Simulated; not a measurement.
# B₂FGaH₄O: one molecule under many settings, part 2 of 2

Gaussian basis; the settings change from run to run.

## (7) PBE0/def2-mTZVPP

Options: high accuracy.

in.yaml

```yaml
crystal:
  periodic: [false, false, false]
  atoms:
    - {symbol: O, position_ang: [-2.149627, 0.213120, 1.439365]}
    - {symbol: Ga, position_ang: [-0.486010, -0.447183, 1.300336]}
    - {symbol: B, position_ang: [0.362003, -0.603827, -0.600512]}
    - {symbol: B, position_ang: [1.293423, 0.593246, -1.263870]}
    - {symbol: F, position_ang: [0.814912, 1.594367, -1.996713]}
    - {symbol: H, position_ang: [-2.547538, 0.482440, 0.609415]}
    - {symbol: H, position_ang: [0.104901, -0.832235, 2.695590]}
    - {symbol: H, position_ang: [0.213346, -1.656847, -1.156649]}
    - {symbol: H, position_ang: [2.483091, 0.610719, -1.044161]}
basis:
  gaussian: {orbitals: def2-mTZVPP}
hamiltonian: {xc: {name: PBE0}}
accuracy: high
```

Launch:

```
> dft run in.yaml --threads 4 --pin off --events-out ev --progress --plain --max-ram 10444MiB
```

Log:

```text
Functional definition: PBE0
  name "PBE0"
  cite "Adamo & Barone, J. Chem. Phys. 110, 6158 (1999) doi:10.1063/1.478522"
  cite "Perdew, Burke & Ernzerhof, Phys. Rev. Lett. 77, 3865 (1996) doi:10.1103/PhysRevLett.77.3865"
  parent pbe
  parameter a = 0.25
  parameter kappa = 0.804
  parameter beta = 0.06672455060314922
  exchange = (1 - a)*pbe_x(kappa = kappa, mu = beta*pi^2/3) + a*exact_x
  correlation = pbe_c(beta = beta)
2878 factors; integrals over basis functions are off by at most 1.5e-8 eV
mean field evaluation 1: about -58541.8278 eV, gradient 6.5e1 eV
mean field evaluation 2: about -58507.7145 eV, gradient 1.4e2 eV
mean field evaluation 4: about -58548.6861 eV, gradient 9.3e0 eV
mean field evaluation 8: about -58548.9274 eV, gradient 1.0e0 eV
mean field evaluation 16: about -58548.9298 eV, gradient 3.0e-4 eV
mean field -58548.92976398 eV, -2151.6334829363 hartree, gradient 9.8e-8 eV, S^2 0.000000; 0 other end points of the search recorded, 0 dependent functions left out
reference -58548.92976762 eV, -2151.6334830699 hartree; 31, 31 occupied and 111, 111 virtual orbitals, 2878 factors
Total energy: -58548.92976762 eV, -2151.6334830699 hartree
```

Run time: 5 s. Hardware: 4 threads of Arm Neoverse V1, shared host; peak memory 0.67 GiB.

## (8) PBE0/pcseg-2

This run has coordinates scaled by 1.25.

in.yaml

```yaml
crystal:
  periodic: [false, false, false]
  atoms:
    - {symbol: O, position_ang: [-2.687034, 0.266400, 1.799206]}
    - {symbol: Ga, position_ang: [-0.607512, -0.558978, 1.625420]}
    - {symbol: B, position_ang: [0.452504, -0.754783, -0.750640]}
    - {symbol: B, position_ang: [1.616778, 0.741557, -1.579837]}
    - {symbol: F, position_ang: [1.018640, 1.992959, -2.495891]}
    - {symbol: H, position_ang: [-3.184423, 0.603050, 0.761769]}
    - {symbol: H, position_ang: [0.131126, -1.040294, 3.369487]}
    - {symbol: H, position_ang: [0.266682, -2.071059, -1.445811]}
    - {symbol: H, position_ang: [3.103864, 0.763398, -1.305202]}
basis:
  gaussian: {orbitals: pcseg-2}
hamiltonian: {xc: {name: PBE0}}
```

Launched as before.

Log:

```text
Functional definition: PBE0
  name "PBE0"
  cite "Adamo & Barone, J. Chem. Phys. 110, 6158 (1999) doi:10.1063/1.478522"
  cite "Perdew, Burke & Ernzerhof, Phys. Rev. Lett. 77, 3865 (1996) doi:10.1103/PhysRevLett.77.3865"
  parent pbe
  parameter a = 0.25
  parameter kappa = 0.804
  parameter beta = 0.06672455060314922
  exchange = (1 - a)*pbe_x(kappa = kappa, mu = beta*pi^2/3) + a*exact_x
  correlation = pbe_c(beta = beta)
1277 factors; their error is unknown
mean field evaluation 1: about -58533.3028 eV, gradient 7.0e1 eV
mean field evaluation 2: about -58375.6468 eV, gradient 1.9e2 eV
mean field evaluation 4: about -58541.8727 eV, gradient 1.6e1 eV
mean field evaluation 8: about -58542.4266 eV, gradient 6.2e-1 eV
mean field evaluation 16: about -58542.6965 eV, gradient 1.2e-3 eV
mean field -58542.69649469 eV, -2151.4044145150 hartree, gradient 2.4e-5 eV, S^2 0.000000; 0 other end points of the search recorded, 0 dependent functions left out
reference -58542.69654555 eV, -2151.4044163842 hartree; 31, 31 occupied and 188, 188 virtual orbitals, 1277 factors
Total energy: -58542.69654555 eV, -2151.4044163842 hartree
```

Run time: 2 s. Hardware: 4 threads of Arm Neoverse V1, shared host; peak memory 0.38 GiB.

## (9) PBE-QIDH/aug-cc-pVDZ

This run has a grid of angular degree 23, high accuracy.

in.yaml

```yaml
crystal:
  periodic: [false, false, false]
  atoms:
    - {symbol: O, position_ang: [-2.149627, 0.213120, 1.439365]}
    - {symbol: Ga, position_ang: [-0.486010, -0.447183, 1.300336]}
    - {symbol: B, position_ang: [0.362003, -0.603827, -0.600512]}
    - {symbol: B, position_ang: [1.293423, 0.593246, -1.263870]}
    - {symbol: F, position_ang: [0.814912, 1.594367, -1.996713]}
    - {symbol: H, position_ang: [-2.547538, 0.482440, 0.609415]}
    - {symbol: H, position_ang: [0.104901, -0.832235, 2.695590]}
    - {symbol: H, position_ang: [0.213346, -1.656847, -1.156649]}
    - {symbol: H, position_ang: [2.483091, 0.610719, -1.044161]}
basis:
  gaussian: {orbitals: aug-cc-pVDZ, final_grid: {core_spheres: 8, valence_spheres: 7, degree: 23}}
hamiltonian: {xc: {name: PBE-QIDH}}
accuracy: high
```

Launched as before.

Log (excerpt; [...] marks lines left out):

```text
Functional definition: PBE-QIDH
  name "PBE-QIDH"
  cite "Brémond, Sancho-García, Pérez-Jiménez & Adamo, J. Chem. Phys. 141, 031101 (2014) doi:10.1063/1.4890314"
  cite "Perdew, Burke & Ernzerhof, Phys. Rev. Lett. 77, 3865 (1996) doi:10.1103/PhysRevLett.77.3865"
[...]
3228 factors; integrals over basis functions are off by at most 4.1e-9 eV
[...]
mean field -58527.14488424 eV, -2150.8329033723 hartree, gradient 1.9e-8 eV, S^2 0.000000; 0 other end points of the search recorded, 0 dependent functions left out
13 core orbitals not correlated: weight in the atoms' cores, before any rotation towards them, 1.000 or more for the frozen orbitals, at most 0.000 for the correlated occupied ones
reference -58527.14488877 eV, -2150.8329035387 hartree; 18, 18 occupied and 133, 133 virtual orbitals, 3228 factors
second order -20.38648108 eV of doubles, -0.00000000 eV of singles
Total energy: -58533.94038246 eV, -2151.0826333257 hartree
```

Run time: 7.5 s. Hardware: 4 threads of Arm Neoverse V1, shared host; peak memory 0.84 GiB.

## (10) wPBEh/6-31G*

Set apart from the defaults: unrestricted orbitals, atoms shaken by 0.03 Å, the search for lower states set to off.

in.yaml

```yaml
crystal:
  periodic: [false, false, false]
  atoms:
    - {symbol: O, position_ang: [-2.140818, 0.253117, 1.394008]}
    - {symbol: Ga, position_ang: [-0.493610, -0.437295, 1.320829]}
    - {symbol: B, position_ang: [0.356070, -0.603809, -0.563573]}
    - {symbol: B, position_ang: [1.290649, 0.564078, -1.244108]}
    - {symbol: F, position_ang: [0.832647, 1.574556, -2.004298]}
    - {symbol: H, position_ang: [-2.514612, 0.445959, 0.584540]}
    - {symbol: H, position_ang: [0.074093, -0.793255, 2.652176]}
    - {symbol: H, position_ang: [0.161467, -1.618534, -1.149418]}
    - {symbol: H, position_ang: [2.494744, 0.611351, -1.054969]}
basis:
  gaussian: {orbitals: "6-31G*"}
magnetization: {spin_polarized: true, initial_magnetization: 0}
hamiltonian: {xc: {name: wPBEh}}
scf: {lower_state_search: off}
output: {forces: true}
```

Launched as before.

Log (excerpt; [...] marks lines left out):

```text
Functional definition: wPBEh
  name "wPBEh"
  cite "Heyd, Scuseria & Ernzerhof, J. Chem. Phys. 118, 8207 (2003) doi:10.1063/1.1564060"
  cite "Krukau, Vydrov, Izmaylov & Scuseria, J. Chem. Phys. 125, 224106 (2006) doi:10.1063/1.2404663"
  cite "Heyd & Scuseria, J. Chem. Phys. 120, 7274 (2004) doi:10.1063/1.1668634"
  cite "Ernzerhof & Perdew, J. Chem. Phys. 109, 3313 (1998) doi:10.1063/1.476928"
  cite "Perdew, Burke & Ernzerhof, Phys. Rev. Lett. 77, 3865 (1996) doi:10.1103/PhysRevLett.77.3865"
  parent pbe
[...]
971 factors; integrals over basis functions are off by at most 8.0e-4 eV
112 factors; integrals over basis functions are off by at most 2.4e-7 eV
[...]
mean field -58539.11318093 eV, -2151.2727301631 hartree, gradient 1.3e-6 eV, S^2 0.000000; 0 other end points of the search recorded, 0 dependent functions left out
[...]
Atom 0 at    -2.140818     0.253117     1.394008 Å, force     1.047869    -0.633683     3.051922 eV/Å
Atom 1 at    -0.493610    -0.437295     1.320829 Å, force    -0.216946     0.241013    -1.156110 eV/Å
Atom 2 at     0.356070    -0.603809    -0.563573 Å, force    -0.148950     0.046179     0.077457 eV/Å
Atom 3 at     1.290649     0.564078    -1.244108 Å, force     0.478380     0.815359    -0.399430 eV/Å
Atom 4 at     0.832647     1.574556    -2.004298 Å, force    -0.040213    -0.360438     0.246330 eV/Å
Atom 5 at    -2.514612     0.445959     0.584540 Å, force    -1.291776     0.706561    -2.921087 eV/Å
Atom 6 at     0.074093    -0.793255     2.652176 Å, force     0.406061    -0.275204     1.163052 eV/Å
Atom 7 at     0.161467    -1.618534    -1.149418 Å, force    -0.035249    -0.356197    -0.122267 eV/Å
Atom 8 at     2.494744     0.611351    -1.054969 Å, force    -0.199176    -0.183590     0.060133 eV/Å
Dipole moment:     0.119910    -0.233684    -0.235776 e Å
Checks for a lower state left out: stability, starts, cluster_reference, orbital_swaps, neighbouring_geometries, increment
```

It took 2.1 s on 4 threads of Arm Neoverse V1, shared host.

Largest force 3.288 eV/Å, dipole 1.70 D, ⟨S²⟩ 0.000.

## (11) All runs side by side

```
               level  charge  multiplicity  geometry  functions  energy (eV)   time
    SPW92/def2-mTZVP       0             1   relaxed        129   -58432.024  3.8 s
      LC-wPBE/6-31G*       0             3   relaxed        103   -58539.120  8.5 s
         wB97X/6-31G       0             1    shaken         73   -58549.147  3.7 s
        RPBE/cc-pVDZ       0             1   relaxed        103   -58556.717  1.9 s
         B97/pcseg-2       1             2   relaxed        219   -58550.034    9 s
    PBE0/def2-mTZVPP       0             1   relaxed        142   -58548.930    5 s
        PBE0/pcseg-2       0             1    scaled        219   -58542.697    2 s
PBE-QIDH/aug-cc-pVDZ       0             1   relaxed        164   -58533.940  7.5 s
        wPBEh/6-31G*       0             1    shaken        103   -58539.113  2.1 s
```

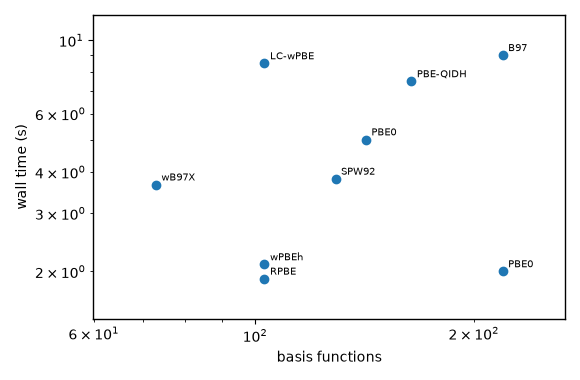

Wall time against the number of basis functions (shared host).

## (12) Summary of results

This closing draws on all 2 parts.

```
                                         quantity                value
                                             runs                    9
                                         quickest  RPBE/cc-pVDZ, 1.9 s
                                          slowest     B97/pcseg-2, 9 s
spread of total energies, same state and geometry             124.7 eV
                  dipole, same state and geometry       1.31 to 1.45 D
```

What this shows: Run time spans a factor of 5, from RPBE/cc-pVDZ to B97/pcseg-2. The jobs differ in tasks and options as well as level. The totals spread over 125 eV; they can't be compared across methods or bases. At the PBE0-D4/def2-TZVP geometry and in the same state, the sound runs without point charges leave forces up to 1.41 eV/Å (RPBE/cc-pVDZ), against 3.3 eV/Å where the atoms were moved.
